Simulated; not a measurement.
**SiNH (triplet): PBE, BLYP, r2SCAN, B97M-V, PBE0, B3LYP over vertical spin and charge gaps, def2-QZVPP**

How well do these functionals follow the top wave-function level for SiNH (triplet) over vertical spin and charge gaps?

Method: def2-QZVPP, all electrons in the functionals; program: unnamed code, Gaussian basis.

The runs, in order: PBE, BLYP, r2SCAN, B97M-V, PBE0, B3LYP, at charge 0, triplet; charge 0, singlet; charge 0, quintet; charge 1, doublet; charge 1, quartet.

5 further runs of the same task are left out: 2 that didn't finish, 3 set aside as unsound or not needed. Runs told in other sessions of the task aren't counted.

**1. The geometry**

The geometry is a PBE0/def2-TZVP stationary point (not a proven minimum).

3 atoms, charge 0, spin multiplicity 3.

Atoms are counted from 1 here; the program's logs count them from 0.

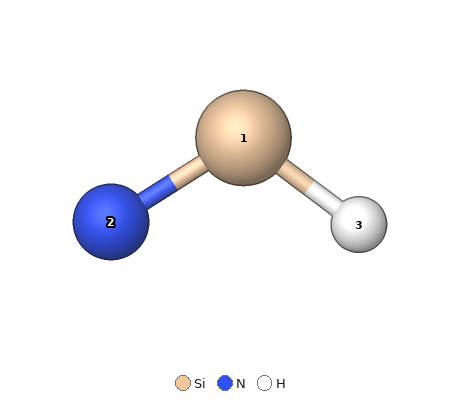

The structure; silicon light orange, nitrogen blue, hydrogen white; atoms are numbered from 1 in the order of the file.

As a file:

```xyz
3

Si    0.0000   -0.0965    0.5162
N     0.0000    0.1035   -1.1229
H     0.0000    1.2496    1.2221
```

No dispersion term is added; B97M-V holds VV10 nonlocal correlation. B3LYP takes the VWN-RPA correlation.

The geometry shown and the zero of energy belong to the point charge 0, triplet. The yardstick, UCCSD(T), and other wave-function levels (R restricted, U unrestricted, valence and pair active spaces) come from earlier runs.

**2. PBE, charge 0, triplet**

Input file in.yaml:

```yaml
crystal:
  periodic: [false, false, false]
  atoms:
    - {symbol: Si, position_ang: [0.000000, -0.096456, 0.516159]}
    - {symbol: N, position_ang: [0.000000, 0.103488, -1.122923]}
    - {symbol: H, position_ang: [0.000000, 1.249554, 1.222147]}
basis:
  gaussian: {orbitals: "def2-QZVPP.json"}
magnetization: {spin_polarized: true, initial_magnetization: 2}
hamiltonian: {xc: {name: PBE}}
output: {orbitals: {seedname: orbitals}}
```

The run is started by

```sh
$ dft run in.yaml --threads 1 --pin off --events-out ev --progress --plain --max-ram 2393MiB
```

Standard output, cut to the lines that bear on the results:

```text
Functional definition: PBE
  name "PBE"
  cite "Perdew, Burke & Ernzerhof, Phys. Rev. Lett. 77, 3865 (1996) doi:10.1103/PhysRevLett.77.3865"
  parent pbe
[...]
590 factors; their error is unknown
[...]
mean field -9374.72881845 eV, -344.5149296587 hartree, gradient 6.0e-6 eV, S^2 2.009872; 4 other end points of the search recorded, 0 dependent functions left out
reference -9374.72885532 eV, -344.5149310135 hartree; 12, 10 occupied and 145, 147 virtual orbitals, 590 factors
Total energy: -9374.72885532 eV, -344.5149310135 hartree
```

Wall time 6 s (1 thread of AMD EPYC 7B13, shared host).

From the report: ⟨S²⟩ of the determinant 2.010 (pure triplet: 2.00).

**3. PBE, charge 0, singlet**

Edit in.yaml of step 2 so:

```diff
@@ -8,3 +8,2 @@
   gaussian: {orbitals: "def2-QZVPP.json"}
-magnetization: {spin_polarized: true, initial_magnetization: 2}
 hamiltonian: {xc: {name: PBE}}
```

Same command.

Standard output, cut to the lines that bear on the results:

```text
Functional definition: PBE
  name "PBE"
  cite "Perdew, Burke & Ernzerhof, Phys. Rev. Lett. 77, 3865 (1996) doi:10.1103/PhysRevLett.77.3865"
  parent pbe
[...]
590 factors; their error is unknown
[...]
mean field -9375.39756273 eV, -344.5395055578 hartree, gradient 3.9e-5 eV, S^2 0.000000; 1 other end points of the search recorded, 0 dependent functions left out
reference -9375.39759725 eV, -344.5395068261 hartree; 11, 11 occupied and 146, 146 virtual orbitals, 590 factors
Total energy: -9375.39759725 eV, -344.5395068261 hartree
```

Run time: 2 s. Hardware: 1 thread of AMD EPYC 7B13, shared host.

From charge 0, triplet: -64.5 kJ/mol.

**4. PBE, charge 0, quintet**

Edit in.yaml of step 3 so:

```diff
@@ -8,2 +8,3 @@
   gaussian: {orbitals: "def2-QZVPP.json"}
+magnetization: {spin_polarized: true, initial_magnetization: 4}
 hamiltonian: {xc: {name: PBE}}
```

The command is unchanged.

Standard output, cut to the lines that bear on the results:

```text
Functional definition: PBE
  name "PBE"
  cite "Perdew, Burke & Ernzerhof, Phys. Rev. Lett. 77, 3865 (1996) doi:10.1103/PhysRevLett.77.3865"
  parent pbe
[...]
590 factors; their error is unknown
[...]
mean field -9371.86485266 eV, -344.4096808569 hartree, gradient 1.3e-5 eV, S^2 6.004839; 5 other end points of the search recorded, 0 dependent functions left out
reference -9371.86489416 eV, -344.4096823824 hartree; 13, 9 occupied and 144, 148 virtual orbitals, 590 factors
Total energy: -9371.86489416 eV, -344.4096823824 hartree
```

Wall time 6 s (1 thread of AMD EPYC 7B13, shared host).

From the report: ⟨S²⟩ of the determinant 6.005 (pure quintet: 6.00).

From charge 0, triplet: +276.3 kJ/mol.

**5. PBE, charge 1, doublet**

Edit in.yaml of step 4 so:

```diff
@@ -8,3 +8,4 @@
   gaussian: {orbitals: "def2-QZVPP.json"}
-magnetization: {spin_polarized: true, initial_magnetization: 4}
+total_charge: 1
+magnetization: {spin_polarized: true, initial_magnetization: 1}
 hamiltonian: {xc: {name: PBE}}
```

Same command.

Standard output, cut to the lines that bear on the results:

```text
Functional definition: PBE
  name "PBE"
  cite "Perdew, Burke & Ernzerhof, Phys. Rev. Lett. 77, 3865 (1996) doi:10.1103/PhysRevLett.77.3865"
  parent pbe
[...]
590 factors; their error is unknown
[...]
mean field -9365.30059369 eV, -344.1684487893 hartree, gradient 7.8e-6 eV, S^2 0.770260; 15 other end points of the search recorded, 0 dependent functions left out
reference -9365.30062954 eV, -344.1684501067 hartree; 11, 10 occupied and 146, 147 virtual orbitals, 590 factors
Total energy: -9365.30062954 eV, -344.1684501067 hartree
```

It took 18 s on 1 thread of AMD EPYC 7B13, shared host; peak memory 0.3 GiB.

From the report: ⟨S²⟩ of the determinant 0.770 (pure doublet: 0.75).

From charge 0, triplet: +909.7 kJ/mol.

**6. PBE, charge 1, quartet**

Edit in.yaml of step 5 so:

```diff
@@ -9,3 +9,3 @@
 total_charge: 1
-magnetization: {spin_polarized: true, initial_magnetization: 1}
+magnetization: {spin_polarized: true, initial_magnetization: 3}
 hamiltonian: {xc: {name: PBE}}
```

Launched as before.

Standard output, cut to the lines that bear on the results:

```text
Functional definition: PBE
  name "PBE"
  cite "Perdew, Burke & Ernzerhof, Phys. Rev. Lett. 77, 3865 (1996) doi:10.1103/PhysRevLett.77.3865"
  parent pbe
[...]
590 factors; their error is unknown
[...]
mean field -9364.44022267 eV, -344.1368307377 hartree, gradient 1.2e-5 eV, S^2 3.754355; 6 other end points of the search recorded, 0 dependent functions left out
reference -9364.44026016 eV, -344.1368321153 hartree; 12, 9 occupied and 145, 148 virtual orbitals, 590 factors
Total energy: -9364.44026016 eV, -344.1368321153 hartree
```

It took 5.5 s on 1 thread of AMD EPYC 7B13, shared host.

From the report: ⟨S²⟩ of the determinant 3.754 (pure quartet: 3.75).

From charge 0, triplet: +992.7 kJ/mol.

**7. BLYP, charge 0, triplet**

Edit in.yaml of step 6 so:

```diff
@@ -8,5 +8,3 @@
   gaussian: {orbitals: "def2-QZVPP.json"}
-total_charge: 1
-magnetization: {spin_polarized: true, initial_magnetization: 3}
-hamiltonian: {xc: {name: PBE}}
-output: {orbitals: {seedname: orbitals}}
+magnetization: {spin_polarized: true, initial_magnetization: 2}
+hamiltonian: {xc: {name: BLYP}}
```

Same command.

Standard output, cut to the lines that bear on the results:

```text
Functional definition: BLYP
  name "BLYP"
  cite "Becke, Phys. Rev. A 38, 3098 (1988) doi:10.1103/PhysRevA.38.3098"
  cite "Lee, Yang & Parr, Phys. Rev. B 37, 785 (1988) doi:10.1103/PhysRevB.37.785"
[...]
590 factors; their error is unknown
[...]
mean field -9380.45866863 eV, -344.7254977689 hartree, gradient 2.8e-6 eV, S^2 2.010595; 4 other end points of the search recorded, 0 dependent functions left out
reference -9380.45893964 eV, -344.7255077282 hartree; 12, 10 occupied and 145, 147 virtual orbitals, 590 factors
Total energy: -9380.45893964 eV, -344.7255077282 hartree
```

Wall time 6.5 s (1 thread of AMD EPYC 7B13, shared host).

From the report: ⟨S²⟩ of the determinant 2.011 (pure triplet: 2.00).

**8. BLYP, charge 0, singlet**

Edit in.yaml of step 7 so:

```diff
@@ -8,3 +8,2 @@
   gaussian: {orbitals: "def2-QZVPP.json"}
-magnetization: {spin_polarized: true, initial_magnetization: 2}
 hamiltonian: {xc: {name: BLYP}}
```

The command is unchanged.

Standard output, cut to the lines that bear on the results:

```text
Functional definition: BLYP
  name "BLYP"
  cite "Becke, Phys. Rev. A 38, 3098 (1988) doi:10.1103/PhysRevA.38.3098"
  cite "Lee, Yang & Parr, Phys. Rev. B 37, 785 (1988) doi:10.1103/PhysRevB.37.785"
[...]
590 factors; their error is unknown
[...]
mean field -9381.16515872 eV, -344.7514608009 hartree, gradient 5.6e-5 eV, S^2 0.000000; 1 other end points of the search recorded, 0 dependent functions left out
reference -9381.16541976 eV, -344.7514703939 hartree; 11, 11 occupied and 146, 146 virtual orbitals, 590 factors
Total energy: -9381.16541976 eV, -344.7514703939 hartree
```

Run time: 2 s. Hardware: 1 thread of AMD EPYC 7B13, shared host.

From charge 0, triplet: -68.2 kJ/mol.

**9. BLYP, charge 0, quintet**

Edit in.yaml of step 8 so:

```diff
@@ -8,2 +8,3 @@
   gaussian: {orbitals: "def2-QZVPP.json"}
+magnetization: {spin_polarized: true, initial_magnetization: 4}
 hamiltonian: {xc: {name: BLYP}}
```

Launched as before.

Standard output, cut to the lines that bear on the results:

```text
Functional definition: BLYP
  name "BLYP"
  cite "Becke, Phys. Rev. A 38, 3098 (1988) doi:10.1103/PhysRevA.38.3098"
  cite "Lee, Yang & Parr, Phys. Rev. B 37, 785 (1988) doi:10.1103/PhysRevB.37.785"
[...]
590 factors; their error is unknown
[...]
mean field -9377.40599685 eV, -344.6133141503 hartree, gradient 4.5e-5 eV, S^2 6.004988; 5 other end points of the search recorded, 0 dependent functions left out
reference -9377.40627737 eV, -344.6133244591 hartree; 13, 9 occupied and 144, 148 virtual orbitals, 590 factors
Total energy: -9377.40627737 eV, -344.6133244591 hartree
```

Wall time 6.5 s (1 thread of AMD EPYC 7B13, shared host); peak memory 0.27 GiB.

From the report: ⟨S²⟩ of the determinant 6.005 (pure quintet: 6.00).

From charge 0, triplet: +294.5 kJ/mol.

**10. BLYP, charge 1, doublet**

Edit in.yaml of step 9 so:

```diff
@@ -8,3 +8,4 @@
   gaussian: {orbitals: "def2-QZVPP.json"}
-magnetization: {spin_polarized: true, initial_magnetization: 4}
+total_charge: 1
+magnetization: {spin_polarized: true, initial_magnetization: 1}
 hamiltonian: {xc: {name: BLYP}}
```

Launched as before.

Standard output, cut to the lines that bear on the results:

```text
Functional definition: BLYP
  name "BLYP"
  cite "Becke, Phys. Rev. A 38, 3098 (1988) doi:10.1103/PhysRevA.38.3098"
  cite "Lee, Yang & Parr, Phys. Rev. B 37, 785 (1988) doi:10.1103/PhysRevB.37.785"
[...]
590 factors; their error is unknown
[...]
mean field -9371.16738635 eV, -344.3840494430 hartree, gradient 5.4e-6 eV, S^2 0.765726; 14 other end points of the search recorded, 0 dependent functions left out
reference -9371.16764833 eV, -344.3840590705 hartree; 11, 10 occupied and 146, 147 virtual orbitals, 590 factors
Total energy: -9371.16764833 eV, -344.3840590705 hartree
```

Wall time 20 s (1 thread of AMD EPYC 7B13, shared host); peak memory 0.3 GiB.

From the report: ⟨S²⟩ of the determinant 0.766 (pure doublet: 0.75).

From charge 0, triplet: +896.5 kJ/mol.

**11. BLYP, charge 1, quartet**

Edit in.yaml of step 10 so:

```diff
@@ -9,3 +9,3 @@
 total_charge: 1
-magnetization: {spin_polarized: true, initial_magnetization: 1}
+magnetization: {spin_polarized: true, initial_magnetization: 3}
 hamiltonian: {xc: {name: BLYP}}
```

Same command.

Standard output, cut to the lines that bear on the results:

```text
Functional definition: BLYP
  name "BLYP"
  cite "Becke, Phys. Rev. A 38, 3098 (1988) doi:10.1103/PhysRevA.38.3098"
  cite "Lee, Yang & Parr, Phys. Rev. B 37, 785 (1988) doi:10.1103/PhysRevB.37.785"
[...]
590 factors; their error is unknown
[...]
mean field -9370.25856744 eV, -344.3506509639 hartree, gradient 4.6e-5 eV, S^2 3.754925; 4 other end points of the search recorded, 0 dependent functions left out
reference -9370.25883197 eV, -344.3506606853 hartree; 12, 9 occupied and 145, 148 virtual orbitals, 590 factors
Total energy: -9370.25883197 eV, -344.3506606853 hartree
```

It took 6 s on 1 thread of AMD EPYC 7B13, shared host.

From the report: ⟨S²⟩ of the determinant 3.755 (pure quartet: 3.75).

From charge 0, triplet: +984.2 kJ/mol.

**12. r2SCAN, charge 0, triplet**

Edit in.yaml of step 11 so:

```diff
@@ -8,4 +8,3 @@
   gaussian: {orbitals: "def2-QZVPP.json"}
-total_charge: 1
-magnetization: {spin_polarized: true, initial_magnetization: 3}
-hamiltonian: {xc: {name: BLYP}}
+magnetization: {spin_polarized: true, initial_magnetization: 2}
+hamiltonian: {xc: {name: r2SCAN}}
```

The command is unchanged.

Standard output, cut to the lines that bear on the results:

```text
Functional definition: r2SCAN
  name "r2SCAN"
  cite "Furness, Kaplan, Ning, Perdew & Sun, J. Phys. Chem. Lett. 11, 8208 (2020) doi:10.1021/acs.jpclett.0c02405"
  cite "Furness, Kaplan, Ning, Perdew & Sun, J. Phys. Chem. Lett. 11, 9248 (2020) doi:10.1021/acs.jpclett.0c03077"
  parent r2scan
[...]
590 factors; their error is unknown
[...]
mean field -9378.92212282 eV, -344.6690307517 hartree, gradient 1.1e-5 eV, S^2 2.028235; 6 other end points of the search recorded, 0 dependent functions left out
reference -9378.92213789 eV, -344.6690313056 hartree; 12, 10 occupied and 145, 147 virtual orbitals, 590 factors
Total energy: -9378.92213789 eV, -344.6690313056 hartree
```

Wall time 16 s (1 thread of AMD EPYC 7B13, shared host); peak memory 0.31 GiB.

From the report: ⟨S²⟩ of the determinant 2.028 (pure triplet: 2.00).

**13. r2SCAN, charge 0, singlet**

Edit in.yaml of step 12 so:

```diff
@@ -8,3 +8,2 @@
   gaussian: {orbitals: "def2-QZVPP.json"}
-magnetization: {spin_polarized: true, initial_magnetization: 2}
 hamiltonian: {xc: {name: r2SCAN}}
```

Launched as before.

Standard output, cut to the lines that bear on the results:

```text
Functional definition: r2SCAN
  name "r2SCAN"
  cite "Furness, Kaplan, Ning, Perdew & Sun, J. Phys. Chem. Lett. 11, 8208 (2020) doi:10.1021/acs.jpclett.0c02405"
  cite "Furness, Kaplan, Ning, Perdew & Sun, J. Phys. Chem. Lett. 11, 9248 (2020) doi:10.1021/acs.jpclett.0c03077"
  parent r2scan
[...]
590 factors; their error is unknown
[...]
mean field -9379.24523026 eV, -344.6809047313 hartree, gradient 3.6e-5 eV, S^2 0.000000; 0 other end points of the search recorded, 0 dependent functions left out
reference -9379.24524146 eV, -344.6809051429 hartree; 11, 11 occupied and 146, 146 virtual orbitals, 590 factors
Total energy: -9379.24524146 eV, -344.6809051429 hartree
```

It took 2.3 s on 1 thread of AMD EPYC 7B13, shared host.

From charge 0, triplet: -31.2 kJ/mol.

**14. r2SCAN, charge 0, quintet**

Edit in.yaml of step 13 so:

```diff
@@ -8,2 +8,3 @@
   gaussian: {orbitals: "def2-QZVPP.json"}
+magnetization: {spin_polarized: true, initial_magnetization: 4}
 hamiltonian: {xc: {name: r2SCAN}}
```

The command is unchanged.

Standard output, cut to the lines that bear on the results:

```text
Functional definition: r2SCAN
  name "r2SCAN"
  cite "Furness, Kaplan, Ning, Perdew & Sun, J. Phys. Chem. Lett. 11, 8208 (2020) doi:10.1021/acs.jpclett.0c02405"
  cite "Furness, Kaplan, Ning, Perdew & Sun, J. Phys. Chem. Lett. 11, 9248 (2020) doi:10.1021/acs.jpclett.0c03077"
  parent r2scan
[...]
590 factors; their error is unknown
[...]
mean field -9376.34526389 eV, -344.5743329327 hartree, gradient 6.3e-5 eV, S^2 6.009887; 3 other end points of the search recorded, 0 dependent functions left out
reference -9376.34528007 eV, -344.5743335274 hartree; 13, 9 occupied and 144, 148 virtual orbitals, 590 factors
Total energy: -9376.34528007 eV, -344.5743335274 hartree
```

Wall time 7.5 s (1 thread of AMD EPYC 7B13, shared host); peak memory 0.26 GiB.

From the report: ⟨S²⟩ of the determinant 6.010 (pure quintet: 6.00).

From charge 0, triplet: +248.6 kJ/mol.

**15. r2SCAN, charge 1, doublet**

Edit in.yaml of step 14 so:

```diff
@@ -8,3 +8,4 @@
   gaussian: {orbitals: "def2-QZVPP.json"}
-magnetization: {spin_polarized: true, initial_magnetization: 4}
+total_charge: 1
+magnetization: {spin_polarized: true, initial_magnetization: 1}
 hamiltonian: {xc: {name: r2SCAN}}
```

Launched as before.

Standard output, cut to the lines that bear on the results:

```text
Functional definition: r2SCAN
  name "r2SCAN"
  cite "Furness, Kaplan, Ning, Perdew & Sun, J. Phys. Chem. Lett. 11, 8208 (2020) doi:10.1021/acs.jpclett.0c02405"
  cite "Furness, Kaplan, Ning, Perdew & Sun, J. Phys. Chem. Lett. 11, 9248 (2020) doi:10.1021/acs.jpclett.0c03077"
  parent r2scan
[...]
590 factors; their error is unknown
[...]
mean field -9369.38035971 eV, -344.3183774251 hartree, gradient 6.8e-6 eV, S^2 1.269971; 8 other end points of the search recorded, 0 dependent functions left out
reference -9369.38037206 eV, -344.3183778792 hartree; 11, 10 occupied and 146, 147 virtual orbitals, 590 factors
Total energy: -9369.38037206 eV, -344.3183778792 hartree
```

It took 56 s on 1 thread of AMD EPYC 7B13, shared host; peak memory 0.33 GiB.

From the report: ⟨S²⟩ of the determinant 1.270 (pure doublet: 0.75). The determinant of r2SCAN (⟨S²⟩ 1.27) is far from a pure spin state, so its energy mixes those of several spin states; that is harmless only where they are near-degenerate.

From charge 0, triplet: +920.6 kJ/mol.

**16. r2SCAN, charge 1, quartet**

Edit in.yaml of step 15 so:

```diff
@@ -9,3 +9,3 @@
 total_charge: 1
-magnetization: {spin_polarized: true, initial_magnetization: 1}
+magnetization: {spin_polarized: true, initial_magnetization: 3}
 hamiltonian: {xc: {name: r2SCAN}}
```

The command is unchanged.

Standard output, cut to the lines that bear on the results:

```text
Functional definition: r2SCAN
  name "r2SCAN"
  cite "Furness, Kaplan, Ning, Perdew & Sun, J. Phys. Chem. Lett. 11, 8208 (2020) doi:10.1021/acs.jpclett.0c02405"
  cite "Furness, Kaplan, Ning, Perdew & Sun, J. Phys. Chem. Lett. 11, 9248 (2020) doi:10.1021/acs.jpclett.0c03077"
  parent r2scan
[...]
590 factors; their error is unknown
[...]
mean field -9368.74868310 eV, -344.2951637379 hartree, gradient 9.8e-6 eV, S^2 3.759727; 3 other end points of the search recorded, 0 dependent functions left out
reference -9368.74869605 eV, -344.2951642138 hartree; 12, 9 occupied and 145, 148 virtual orbitals, 590 factors
Total energy: -9368.74869605 eV, -344.2951642138 hartree
```

Wall time 10 s (1 thread of AMD EPYC 7B13, shared host); peak memory 0.29 GiB.

From the report: ⟨S²⟩ of the determinant 3.760 (pure quartet: 3.75).

From charge 0, triplet: +981.6 kJ/mol.

**17. B97M-V, charge 0, triplet**

Edit in.yaml of step 16 so:

```diff
@@ -8,4 +8,3 @@
   gaussian: {orbitals: "def2-QZVPP.json"}
-total_charge: 1
-magnetization: {spin_polarized: true, initial_magnetization: 3}
-hamiltonian: {xc: {name: r2SCAN}}
+magnetization: {spin_polarized: true, initial_magnetization: 2}
+hamiltonian: {xc: {name: B97M-V}}
```

The command is unchanged.

Standard output, cut to the lines that bear on the results:

```text
Functional definition: B97M-V
  name "B97M-V"
  cite "Mardirossian & Head-Gordon, J. Chem. Phys. 142, 074111 (2015) doi:10.1063/1.4907719"
  cite "Becke, J. Chem. Phys. 107, 8554 (1997) doi:10.1063/1.475007"
  cite "Vydrov & Van Voorhis, J. Chem. Phys. 133, 244103 (2010) doi:10.1063/1.3521275"
  # Of w^i u^j: cxij and so on, Table III.
[...]
  gx(w, u) = cx00 + cx01*u + cx02*u^2 + (cx10 + cx11*u)*w
[...]
  gos(w, u) = cos00 + cos01*u + cos03*u^3 + cos10*w + cos32*w^3*u^2
[...]
      + integral(e_c_pw_mod_opposite_spin*gos(b97_w_opposite, b97_u_opposite)) + vv10(b, c)
590 factors; their error is unknown
[...]
mean field -9378.05990921 eV, -344.6373449860 hartree, gradient 4.8e-6 eV, S^2 2.021291; 4 other end points of the search recorded, 0 dependent functions left out
reference -9378.05996223 eV, -344.6373469344 hartree; 12, 10 occupied and 145, 147 virtual orbitals, 590 factors
Total energy: -9378.05996223 eV, -344.6373469344 hartree
```

It took 25 s on 1 thread of AMD EPYC 7B13, shared host; peak memory 0.36 GiB.

From the report: ⟨S²⟩ of the determinant 2.021 (pure triplet: 2.00).

**18. B97M-V, charge 0, singlet**

Edit in.yaml of step 17 so:

```diff
@@ -8,3 +8,2 @@
   gaussian: {orbitals: "def2-QZVPP.json"}
-magnetization: {spin_polarized: true, initial_magnetization: 2}
 hamiltonian: {xc: {name: B97M-V}}
```

Launched as before.

Standard output, cut to the lines that bear on the results:

```text
Functional definition: B97M-V
  name "B97M-V"
  cite "Mardirossian & Head-Gordon, J. Chem. Phys. 142, 074111 (2015) doi:10.1063/1.4907719"
  cite "Becke, J. Chem. Phys. 107, 8554 (1997) doi:10.1063/1.475007"
  cite "Vydrov & Van Voorhis, J. Chem. Phys. 133, 244103 (2010) doi:10.1063/1.3521275"
  # Of w^i u^j: cxij and so on, Table III.
[...]
  gx(w, u) = cx00 + cx01*u + cx02*u^2 + (cx10 + cx11*u)*w
[...]
  gos(w, u) = cos00 + cos01*u + cos03*u^3 + cos10*w + cos32*w^3*u^2
[...]
      + integral(e_c_pw_mod_opposite_spin*gos(b97_w_opposite, b97_u_opposite)) + vv10(b, c)
590 factors; their error is unknown
[...]
mean field -9378.53217559 eV, -344.6547004553 hartree, gradient 3.0e-5 eV, S^2 0.000000; 0 other end points of the search recorded, 0 dependent functions left out
reference -9378.53222743 eV, -344.6547023607 hartree; 11, 11 occupied and 146, 146 virtual orbitals, 590 factors
Total energy: -9378.53222743 eV, -344.6547023607 hartree
```

Run time: 4.1 s. Hardware: 1 thread of AMD EPYC 7B13, shared host.

From charge 0, triplet: -45.6 kJ/mol.

**19. B97M-V, charge 0, quintet**

Edit in.yaml of step 18 so:

```diff
@@ -8,2 +8,3 @@
   gaussian: {orbitals: "def2-QZVPP.json"}
+magnetization: {spin_polarized: true, initial_magnetization: 4}
 hamiltonian: {xc: {name: B97M-V}}
```

Same command.

Standard output, cut to the lines that bear on the results:

```text
Functional definition: B97M-V
  name "B97M-V"
  cite "Mardirossian & Head-Gordon, J. Chem. Phys. 142, 074111 (2015) doi:10.1063/1.4907719"
  cite "Becke, J. Chem. Phys. 107, 8554 (1997) doi:10.1063/1.475007"
  cite "Vydrov & Van Voorhis, J. Chem. Phys. 133, 244103 (2010) doi:10.1063/1.3521275"
  # Of w^i u^j: cxij and so on, Table III.
[...]
  gx(w, u) = cx00 + cx01*u + cx02*u^2 + (cx10 + cx11*u)*w
[...]
  gos(w, u) = cos00 + cos01*u + cos03*u^3 + cos10*w + cos32*w^3*u^2
[...]
      + integral(e_c_pw_mod_opposite_spin*gos(b97_w_opposite, b97_u_opposite)) + vv10(b, c)
590 factors; their error is unknown
[...]
mean field -9375.34181919 eV, -344.5374570202 hartree, gradient 3.7e-5 eV, S^2 6.008976; 2 other end points of the search recorded, 0 dependent functions left out
reference -9375.34187680 eV, -344.5374591374 hartree; 13, 9 occupied and 144, 148 virtual orbitals, 590 factors
Total energy: -9375.34187680 eV, -344.5374591374 hartree
```

It took 9.5 s on 1 thread of AMD EPYC 7B13, shared host; peak memory 0.3 GiB.

From the report: ⟨S²⟩ of the determinant 6.009 (pure quintet: 6.00).

From charge 0, triplet: +262.3 kJ/mol.

(Part 1 of 2 ends here.)
